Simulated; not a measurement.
# Geometry relaxation of Zn₁₅Se₁₆ (part 1 of 3)

Zn₁₅Se₁₆ (defect cell, 31 atoms in the cell), computed with DFT PBEsol, scalar-relativistic, plane waves, PAW, no spin polarisation.

The structure derives from a Materials Project entry. It belongs to a series of runs on one base structure; here: Zn vacancy (site a), charge +0, atoms relaxed at the host's cell, started again with a moment of 0 μB.

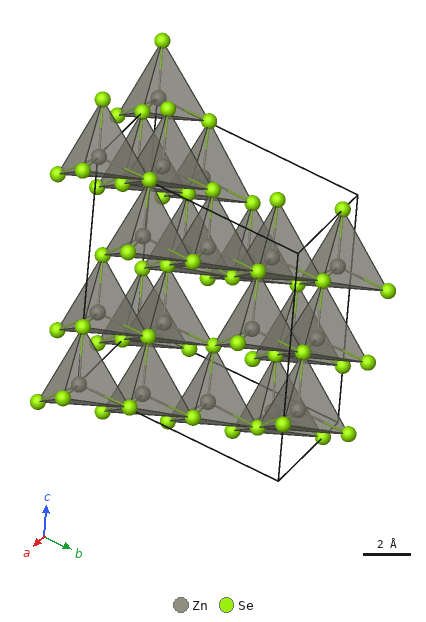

**Figure 1.** The structure as given in the input (polyhedral view of the cell of the calculation, seen slightly off an axis; polyhedra are completed across the faces of the cell).

**Key numbers**

| quantity | value |
| --- | --- |
| outcome | converged |
| electrons treated | 436 |
| free energy | −136018.8930 eV |
| Fermi energy | 6.254 eV |
| gap on the k-point mesh | none (metallic) |
| final volume | 715.05 Å³ |
| largest force (length of the vector) at the end | 0.021 eV/Å |
| hardware | 4 threads of AMD EPYC (Zen 5), 32 GiB of memory available, shared host |
| wall time | 32 s (CPU time 2 min) |
| peak memory | 3.5 GiB |

**Input**
```yaml
crystal:
  lattice:
    - [-5.6332473651, -5.6332473651, 5.6332473651]
    - [5.6332473651, -5.6332473651, -5.6332473651]
    - [5.6332473651, 5.6332473651, 5.6332473651]
  atoms:
    - { symbol: Zn, position: [0.006323304, 0.500096375, 0.4996530934] }
    - { symbol: Zn, position: [0.4997501788, 0.2555599322, 0.2491815986] }
    - { symbol: Zn, position: [0.2499428533, 0.2559528194, 0.4986496138] }
    - { symbol: Zn, position: [0.0005758272, 0.2497980287, 0.7554410587] }
    - { symbol: Zn, position: [0.7500118078, 0.4996734763, 0.7492914533] }
    - { symbol: Zn, position: [0.4996694114, 0.4993059974, 0.0051792429] }
    - { symbol: Zn, position: [1.0058374716, 0.7495484616, 0.2498616003] }
    - { symbol: Zn, position: [0.7498221181, -0.0003361377, 0.2492159834] }
    - { symbol: Zn, position: [0.4941619407, -0.0062574137, 0.4938992609] }
    - { symbol: Zn, position: [0.250074326, -0.0002286435, 0.7495055699] }
    - { symbol: Zn, position: [0.0003785094, 0.0056628004, -0.0003801317] }
    - { symbol: Zn, position: [0.7567189142, 0.2505701361, 0.0002399108] }
    - { symbol: Zn, position: [0.7431792543, 0.7437550595, 0.4933895948] }
    - { symbol: Zn, position: [0.4937522347, 0.7436908286, 0.7432388992] }
    - { symbol: Zn, position: [0.2500538164, 0.7489706119, 0.0054670357] }
    - { symbol: Se, position: [0.2499499434, 0.7392025223, 0.2499420409] }
    - { symbol: Se, position: [-0.0011326618, 0.7487921436, 0.4986441512] }
    - { symbol: Se, position: [0.4886538748, 0.4993650039, 0.2489677524] }
    - { symbol: Se, position: [0.2499542097, 0.5000957601, 0.4881343566] }
    - { symbol: Se, position: [0.0010289606, 0.4995499607, 0.7497394503] }
    - { symbol: Se, position: [0.7495563969, 0.7504436618, 0.7491937136] }
    - { symbol: Se, position: [0.4989740798, 0.7484100482, -0.0013972643] }
    - { symbol: Se, position: [0.0008807584, -9.78631e-05, 0.2493070907] }
    - { symbol: Se, position: [0.7505204671, 0.2510245489, 0.249748778] }
    - { symbol: Se, position: [0.4989603088, 0.2489617253, 0.4982216809] }
    - { symbol: Se, position: [0.2500769207, 0.2506381643, 0.7490761749] }
    - { symbol: Se, position: [0.0110851239, 0.2602635474, 0.0099492462] }
    - { symbol: Se, position: [0.7503687297, 0.4999289216, 0.0004499796] }
    - { symbol: Se, position: [0.7496988165, -0.0003907086, 0.5001383243] }
    - { symbol: Se, position: [0.5011962855, -0.0001586018, 0.7496320372] }
    - { symbol: Se, position: [0.2500094508, -0.0005298288, 0.0004984426] }
  host:
    lattice:
      - [0.0, 2.8166236825, 2.8166236825]
      - [2.8166236825, 0.0, 2.8166236825]
      - [2.8166236825, 2.8166236825, 0.0]
    atoms:
      - { symbol: Zn, position: [0.0, 0.0, 0.0] }
      - { symbol: Se, position: [0.25, 0.25, 0.25] }
basis:
  ecutwfc: 420
  xc_grid: 2
kpoints:
  mp_grid: { grid: [2, 2, 2], shift: [0.5, 0.5, 0.5] }
hamiltonian:
  xc: pbesol
scf:
  occupations: { method: gaussian, width: 0.01 }
output:
  forces: true
  stress: false
  eigenvalues: true
  charged_corrections:
    defect_position: [0.25, 0.5, 0.25]
    epsilon: [[10.3105, 0.0, 0.0], [0.0, 10.3105, 0.0], [0.0, 0.0, 10.3105]]
  write_density: true
  write_potential: true
  elf: true
  volumetric_format: npy
relax:
  adjacent_minimum: "off"
  f_tol: 0.025
  max_steps: 45
```

Run as:
```bash
dft run input.yaml --threads 4 --pin off --max-ram 8192MiB --backend cpu --events-out ev --progress --plain --runs-dir out
```

**Log**
```
Engine: dft, x86_64-unknown-linux-gnu
Pseudopotentials: kind: paw
Pseudopotential: Zn, paw, valence charge 12, recommended cutoff 420 eV (normal), Zn.paw
Pseudopotential: Se, paw, valence charge 16, recommended cutoff 420 eV (normal), Se.paw
Functional definition: PBEsol
  exchange = pbesol_x
  correlation = pbesol_c
Crystal: 31 atoms, lattice volume = 715.050 Å³
Basis set: ecut = 420 eV, 14027 PW (Γ), exchange–correlation on 144×144×144 points (8 copies of the dense FFT grid, shifted against one another)
Bands: 262, of which v1, the nominal top of the filled ones, is band 218 counted from 1 (217 counted from 0)
Symmetry: 1 space group operations
Space group: P1 (ITA 1), of the structure as read, at distance tolerance 8.9e-5 Å
k-points: 4 of 8 (time reversal used)
Non-local potential: Zn, projectors of the file, l = 0: 2, l = 1: 2, l = 2: 3, l = 3: 1
Non-local potential: Se, projectors of the file, l = 0: 2, l = 1: 2, l = 2: 3, l = 3: 1
PAW form: soft (Blöchl's): semilocal exchange-correlation on the pseudo side does not see the compensation charge
PAW frozen core: Zn, regenerated for the run's functional, and the local potential with it (the file was generated under x = pbe(κ = 0.804, μ = 0.2195149727645171), c = pbe(β = 0.06672455060314922))
PAW frozen core: Se, regenerated for the run's functional, and the local potential with it (the file was generated under x = pbe(κ = 0.804, μ = 0.2195149727645171), c = pbe(β = 0.06672455060314922))
PAW one-centre angular grid: Zn, 590 points (default); XC on 64 Gauss nodes
PAW one-centre angular grid: Se, 590 points (default); XC on 64 Gauss nodes
Initial density: superposition of atomic densities (neutral atoms: chi_scale 0, normalization atom), corrected by the library's trained network
Initial wavefunctions: pseudopotential atomic-orbital guess
Functional: x = pbesol(κ = 0.804, μ = 0.12345679012345678), c = pbesol(β = 0.046)
SCF iter   1: F=—  HF=-136019.026490 eV  |F-HF|=—  |Δ(HF+E_count)|=         —  Δρ=5.83e-3  dr2=5.34e-1  ethr=1.77e-3  ⟨swp⟩=6.0  Hψ=4087  notcnv=0  defer=8
preconditioner: auto → LDOS  [insulator: Δε(μ)=0.061 eV  Ē_g=10.833 eV  σ=0.010 eV  W_gap=0.74  n_scr=200 (ndim 8)  ℏωp=23.1 eV  f_vac=0.113  D(μ)=99.48/eV (n_scr^D=1504)  ε∞_Penn≈5.5  β→1.0]
SCF iter   2: F=—  HF=-136018.998590 eV  |F-HF|=—  |Δ(HF+E_count)|=   2.79e-2  Δρ=5.76e-3  dr2=4.18e-1  ethr=1.22e-4  ⟨swp⟩=2.0  Hψ=1722  notcnv=0  defer=150
SCF iter   3: F=—  HF=-136018.961684 eV  |F-HF|=—  |Δ(HF+E_count)|=   3.69e-2  Δρ=3.58e-3  dr2=3.29e-1  ethr=9.58e-5  ⟨swp⟩=2.0  Hψ=1412  notcnv=0  defer=150
SCF iter   4: F=—  HF=-136018.952536 eV  |F-HF|=—  |Δ(HF+E_count)|=   9.15e-3  Δρ=3.35e-3  dr2=2.80e-1  ethr=7.54e-5  ⟨swp⟩=2.0  Hψ=923  notcnv=0  defer=150
SCF iter   5: F=—  HF=-136018.934134 eV  |F-HF|=—  |Δ(HF+E_count)|=   1.84e-2  Δρ=2.80e-3  dr2=2.04e-1  ethr=6.43e-5  ⟨swp⟩=2.0  Hψ=923  notcnv=0  defer=150
SCF iter   6: F=—  HF=-136018.906218 eV  |F-HF|=—  |Δ(HF+E_count)|=   2.79e-2  Δρ=1.83e-3  dr2=7.67e-2  ethr=4.68e-5  ⟨swp⟩=2.0  Hψ=1242  notcnv=0  defer=141
SCF iter   7: F=—  HF=-136018.899628 eV  |F-HF|=—  |Δ(HF+E_count)|=   6.59e-3  Δρ=1.47e-3  dr2=2.48e-2  ethr=1.76e-5  ⟨swp⟩=2.0  Hψ=1427  notcnv=0  defer=141
SCF iter   8: F=—  HF=-136018.895982 eV  |F-HF|=—  |Δ(HF+E_count)|=   3.65e-3  Δρ=9.70e-4  dr2=1.17e-2  ethr=5.68e-6  ⟨swp⟩=2.0  Hψ=1430  notcnv=0  defer=141
SCF iter   9: F=—  HF=-136018.894610 eV  |F-HF|=—  |Δ(HF+E_count)|=   1.37e-3  Δρ=6.89e-4  dr2=6.28e-3  ethr=2.68e-6  ⟨swp⟩=1.8  Hψ=931  notcnv=0  defer=141
SCF iter  10: F=—  HF=-136018.893446 eV  |F-HF|=—  |Δ(HF+E_count)|=   1.16e-3  Δρ=3.59e-4  dr2=2.07e-3  ethr=1.44e-6  ⟨swp⟩=2.0  Hψ=1408  notcnv=0  defer=141
SCF iter  11: F=—  HF=-136018.893296 eV  |F-HF|=—  |Δ(HF+E_count)|=   1.49e-4  Δρ=2.60e-4  dr2=1.43e-3  ethr=4.74e-7  ⟨swp⟩=2.0  Hψ=1132  notcnv=0  defer=141
SCF iter  12: F=—  HF=-136018.893243 eV  |F-HF|=—  |Δ(HF+E_count)|=   5.30e-5  Δρ=2.03e-4  dr2=1.02e-3  ethr=3.28e-7  ⟨swp⟩=1.0  Hψ=907  notcnv=0  defer=141
SCF iter  13: F=—  HF=-136018.893179 eV  |F-HF|=—  |Δ(HF+E_count)|=   6.39e-5  Δρ=1.79e-4  dr2=7.31e-4  ethr=2.34e-7  ⟨swp⟩=1.0  Hψ=907  notcnv=0  defer=141
SCF iter  14: F=—  HF=-136018.893120 eV  |F-HF|=—  |Δ(HF+E_count)|=   5.93e-5  Δρ=1.53e-4  dr2=4.58e-4  ethr=1.68e-7  ⟨swp⟩=2.0  Hψ=1393  notcnv=0  defer=141
SCF iter  15: F=—  HF=-136018.893071 eV  |F-HF|=—  |Δ(HF+E_count)|=   4.88e-5  Δρ=1.01e-4  dr2=2.38e-4  ethr=1.05e-7  ⟨swp⟩=2.0  Hψ=1386  notcnv=0  defer=141
SCF iter  16: F=—  HF=-136018.893059 eV  |F-HF|=—  |Δ(HF+E_count)|=   1.25e-5  Δρ=8.41e-5  dr2=1.50e-4  ethr=5.45e-8  ⟨swp⟩=2.0  Hψ=1229  notcnv=0  defer=141
SCF iter  17: F=—  HF=-136018.893054 eV  |F-HF|=—  |Δ(HF+E_count)|=   4.82e-6  Δρ=6.53e-5  dr2=8.82e-5  ethr=3.44e-8  ⟨swp⟩=1.0  Hψ=907  notcnv=0  defer=141
SCF iter  18: F=—  HF=-136018.893047 eV  |F-HF|=—  |Δ(HF+E_count)|=   6.90e-6  Δρ=4.99e-5  dr2=4.30e-5  ethr=2.02e-8  ⟨swp⟩=2.0  Hψ=1103  notcnv=0  defer=141
SCF iter  19: F=-136018.893032 eV  HF=-136018.893042 eV  |F-HF|=1.06e-5  |Δ(HF+E_count)|=   4.60e-6  Δρ=2.89e-5  dr2=1.45e-5  ethr=3.58e-9  ⟨swp⟩=13.8  Hψ=9246  notcnv=0
SCF 1 converged in 19 iterations: F = -136018.893032 eV  dr2 = 1.45e-5
  greatest PAW one-centre occupation: 1.000 electrons in one spin orbital (limit 2), on the Se atom at site 15 (counted from 0), in its partial waves of l = 2
relax step   1: F+E_penalty+E_count = -136018.89303169 eV  Δ(F+E_penalty+E_count) = +0.000e0 eV  max|allowed force component| = 1.737e-2 eV/Å  Δτ_max = 0.0000 Å  (19 SCF iters, dr2 threshold 1.56e-5 eV, accepted)
Initial density: handed on by an earlier stage of this run
Initial wavefunctions: those handed on with the density
iter 1 solved again at ethr=3.33e-9 eV; its pass at ethr=3.10e-3 eV (dr2=1.45e-5 eV) is discarded
SCF iter   1: F=—  HF=-136018.893042 eV  |F-HF|=—  |Δ(HF+E_count)|=         —  Δρ=2.89e-5  dr2=1.45e-5  ethr=3.33e-9  ⟨swp⟩=1.0  Hψ=2448  notcnv=0
preconditioner: auto → LDOS  [insulator: Δε(μ)=0.046 eV  Ē_g=10.872 eV  σ=0.010 eV  W_gap=0.79  n_scr=200 (ndim 8)  ℏωp=23.1 eV  f_vac=0.102  D(μ)=104.00/eV (n_scr^D=1600)  ε∞_Penn≈5.5  β→1.0]
SCF iter   2: F=—  HF=-136018.893045 eV  |F-HF|=—  |Δ(HF+E_count)|=   2.75e-6  Δρ=2.55e-5  dr2=1.16e-5  ethr=3.33e-9  ⟨swp⟩=2.0  Hψ=1235  notcnv=0
SCF iter   3: F=—  HF=-136018.893044 eV  |F-HF|=—  |Δ(HF+E_count)|=   4.88e-7  Δρ=2.12e-5  dr2=9.72e-6  ethr=2.65e-9  ⟨swp⟩=2.0  Hψ=1207  notcnv=0
SCF iter   4: F=—  HF=-136018.893043 eV  |F-HF|=—  |Δ(HF+E_count)|=   5.67e-7  Δρ=1.39e-5  dr2=5.42e-6  ethr=2.23e-9  ⟨swp⟩=1.0  Hψ=907  notcnv=0
SCF iter   5: F=—  HF=-136018.893043 eV  |F-HF|=—  |Δ(HF+E_count)|=   3.97e-7  Δρ=1.00e-5  dr2=2.05e-6  ethr=1.24e-9  ⟨swp⟩=1.5  Hψ=909  notcnv=0
SCF iter   6: F=—  HF=-136018.893043 eV  |F-HF|=—  |Δ(HF+E_count)|=   2.33e-7  Δρ=5.90e-6  dr2=1.10e-6  ethr=4.70e-10  ⟨swp⟩=2.0  Hψ=1193  notcnv=0
SCF iter   7: F=—  HF=-136018.893043 eV  |F-HF|=—  |Δ(HF+E_count)|=  5.53e-10  Δρ=5.45e-6  dr2=7.12e-7  ethr=2.53e-10  ⟨swp⟩=2.0  Hψ=972  notcnv=0
SCF iter   8: F=—  HF=-136018.893043 eV  |F-HF|=—  |Δ(HF+E_count)|=   5.41e-8  Δρ=4.26e-6  dr2=5.25e-7  ethr=1.63e-10  ⟨swp⟩=1.2  Hψ=941  notcnv=0
SCF iter   9: F=—  HF=-136018.893043 eV  |F-HF|=—  |Δ(HF+E_count)|=   6.01e-8  Δρ=3.53e-6  dr2=2.63e-7  ethr=1.20e-10  ⟨swp⟩=2.0  Hψ=916  notcnv=0
SCF iter  10: F=-136018.893043 eV  HF=-136018.893043 eV  |F-HF|=8.23e-8  |Δ(HF+E_count)|=   2.81e-8  Δρ=2.63e-6  dr2=9.87e-8  ethr=2.29e-11  ⟨swp⟩=7.0  Hψ=6814  notcnv=0
SCF 2 converged in 10 iterations: F = -136018.893043 eV  dr2 = 9.87e-8
relax step   2: F+E_penalty+E_count = -136018.89304263 eV  Δ(F+E_penalty+E_count) = -1.094e-5 eV  max|allowed force component| = 1.757e-2 eV/Å  Δτ_max = 0.0000 Å  (10 SCF iters, accepted)
```

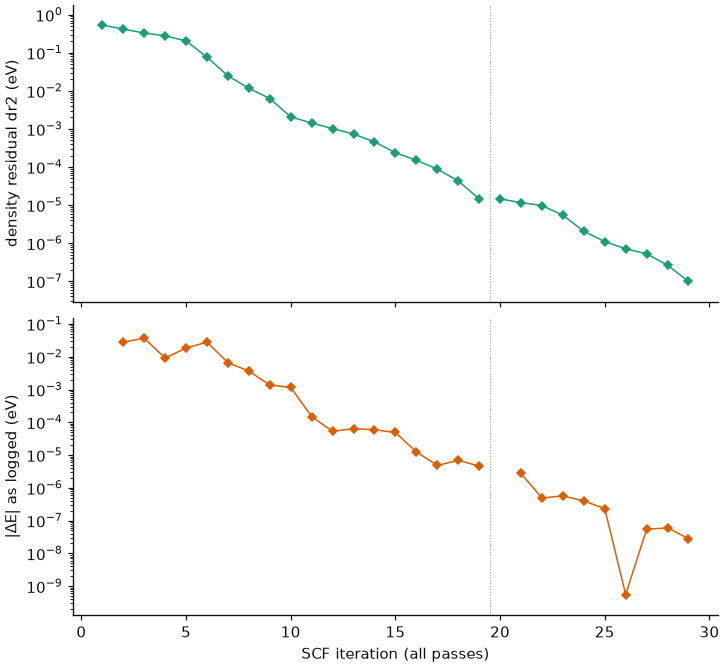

**Figure 2.** Convergence of the self-consistent field: density residual dr2 and size of the energy change against the SCF iteration. The dotted lines part the SCF passes of the relaxation: geometry steps, rejected trials and re-solves on a re-selected basis. The passes take 19 and 10 iterations.

```
SCF converged after 10 iterations
Free energy (F): -136018.893043 eV
Harris-Foulkes:  -136018.893043 eV  (|F-HF|=8.23e-8)
Internal energy: -136018.887838 eV  (E = F + TS)
E sigma→0 (E₀):  -136018.890440 eV
Entropy (-TS):   -0.005204 eV (-0.168 meV/atom)
Fermi energy:    6.253954 eV
--- Per-component energies (eV) ---
  E_band       = -6257.038603
  E_kinetic    = 3864.094564
  E_local      = -68853.438096  (includes V_loc(G=0)·N_el)
  E_nonlocal   = -255.590999
  E_hartree    = 31896.898222
  E_xc         = -3685.160416
  E_vxc        = -2352.926442  (∫ρ·V_xc dr)
  E_paw        = -56746.950699  (= ΣΔE_a)
  E_vpaw       = -2452.962160  (= ΣTr[D̂ρ^β])
  E_aug_tail   = -0.014490  (compensation charges beyond the density's cutoff)
  E_ewald      = -42266.821454
  E_core_change = 28.095531  (= ΣΔE_core)
  E_smearing   = -0.005204  (= −TS)
  E_closure    = -0.000000  (closes the sum)
  Σ components = -136018.893043   (vs F -136018.893043, Δ=0.00e0)
--- Forces (eV/Å), atoms counted from 1 ---
  atom   1  Zn    -0.00227911    -0.00142268     0.00530007
  atom   2  Zn     0.00267937    -0.00825878    -0.00308721
  atom   3  Zn     0.00622706    -0.00105663    -0.00048633
  atom   4  Zn     0.00323904     0.01255510    -0.00038675
  atom   5  Zn     0.00101997     0.00060759    -0.00137160
  atom   6  Zn     0.00113576     0.00003788     0.00779348
  atom   7  Zn    -0.00107582    -0.01329122    -0.00107954
  atom   8  Zn     0.00133604    -0.00060672     0.00155126
  atom   9  Zn    -0.00283921    -0.00055254    -0.01348803
  atom  10  Zn     0.00053894     0.00141701     0.00214670
  atom  11  Zn     0.00253238    -0.00194792    -0.01368309
  atom  12  Zn    -0.01728791    -0.00432141     0.00596077
  atom  13  Zn    -0.01267198     0.00268023    -0.00105492
  atom  14  Zn    -0.00208262     0.00476634    -0.00169320
  atom  15  Zn     0.01363445     0.00382923     0.00435940
  atom  16  Se    -0.01224692     0.00423604     0.00830846
  atom  17  Se    -0.00006894    -0.00511980     0.00786694
  atom  18  Se     0.00688558     0.00766125    -0.00192556
  atom  19  Se    -0.00388540    -0.00594861    -0.00580152
  atom  20  Se     0.00782628     0.00649112    -0.00402000
  atom  21  Se    -0.01022730     0.00703059     0.00183194
  atom  22  Se     0.01194491    -0.00386746     0.00533849
  atom  23  Se     0.00928818     0.00205104    -0.00521587
  atom  24  Se    -0.01183918     0.00270839     0.00526485
  atom  25  Se     0.01057289    -0.00705876     0.00452153
  atom  26  Se     0.00142706     0.00902593     0.01226518
  atom  27  Se     0.01336580    -0.00066166     0.00476169
  atom  28  Se    -0.00946700    -0.00487903     0.00057768
  atom  29  Se    -0.00999729     0.00011499    -0.00784908
  atom  30  Se     0.00616307     0.01136035    -0.00519794
  atom  31  Se    -0.00384894    -0.01756619    -0.01151703
  max |Σ_I F_I| component: 1.37e-5 eV/Å
--- Band table (eV) ---
  k-point 0: bands = ["-40.4946", "-40.4944", "-40.4942", "-40.4940", "-40.4939", "-40.4939", "-40.4938", "-40.4938", "-40.4938", "-40.4937", ... 52 levels left out ..., "-40.3246", "-40.3244", "-40.3236", "-40.3229", "-40.3216", "-40.3210", "-40.3154", "-40.3152", "-40.3147", "-40.3146", "-40.3132", "-40.3127", "-40.3126", "-40.3124", "-40.3107", "-40.3103", "-40.3102", "-40.3076", "-6.4601", "-6.4596", "-6.4589", "-6.3199", "-5.9160", "-5.9158", "-5.9150", "-5.9149", "-5.9141", "-5.9131", "-5.9129",
      "-5.9120", "-5.6891", "-5.6180", "-5.6160", "-5.6159", "-0.0451", "-0.0447", "-0.0445", "-0.0404", "-0.0401", "-0.0400", "-0.0368", "-0.0360", "-0.0320", "-0.0188", "-0.0187", "-0.0181", "-0.0118", "-0.0117", "-0.0116", "-0.0070", "-0.0069", "-0.0066", "0.0201", "0.0218", "0.0222", "0.0256", "0.0257", "0.0260", "0.0702", "0.0713", "0.0714", "0.0869", "0.0870", "0.0874", "0.0910", "0.0913", "0.0928", "0.1529", "0.1535",
      "0.1537", "0.1759", "0.1760", "0.1761", "0.1793", "0.1794", "0.1795", "0.2034", "0.2034", "0.2092", "0.2779", "0.2781", "0.2783", "0.2818", "0.2818", "0.2819", "0.2898", "0.2903", "0.2904", "0.3011", "0.3017", "0.3139", "0.3140", "0.3143", "0.3152", "0.3160", "0.3161", "0.3166", "0.3831", "0.3833", "0.3839", "0.4140", "0.4148", "0.4263", "0.4264", "0.4267", "0.4269", "0.4269", "0.4272", "0.4742",
      "1.8178", "1.8183", "1.8232", "1.8532", "1.8537", "1.8767", "1.8777", "1.8783", "1.8893", "1.8911", "1.8915", "2.7920", "3.4392", "3.4398", "3.4401", "3.7549", "4.0007", "4.0009", "4.0088", "4.0091", "4.0120", "4.0611", "4.0615", "4.0623", "4.2007", "4.2013", "4.2018", "4.7921", "4.8736", "4.8741", "4.8747", "4.9029", "4.9063", "4.9270", "4.9573", "4.9578", "4.9591", "5.2824", "5.2845", "5.2847",
      "6.0489", "6.0498", "6.0500", "6.0503", "6.0511", "6.2947", "6.2967", "6.2969", "9.2962", "9.2980", "9.2986", "9.5541", "10.1675", "10.1722", "10.2340", "10.2345", "10.2365", "10.2406", "10.2413", "10.2432", "10.3987", "10.4057", "10.4072", "10.9341", "12.0264", "12.0278", "12.0293", "12.1050", "12.1091", "12.1115", "12.1605", "12.1666", "12.2439", "12.2449", "12.2462", "12.9310", "12.9326", "12.9675", "12.9677", "12.9699",
      "13.0004", "13.0343", "13.0363", "13.0367", "13.4108", "13.4123", "13.4127", "13.8772", "14.0047", "14.0058", "14.0064"]
```
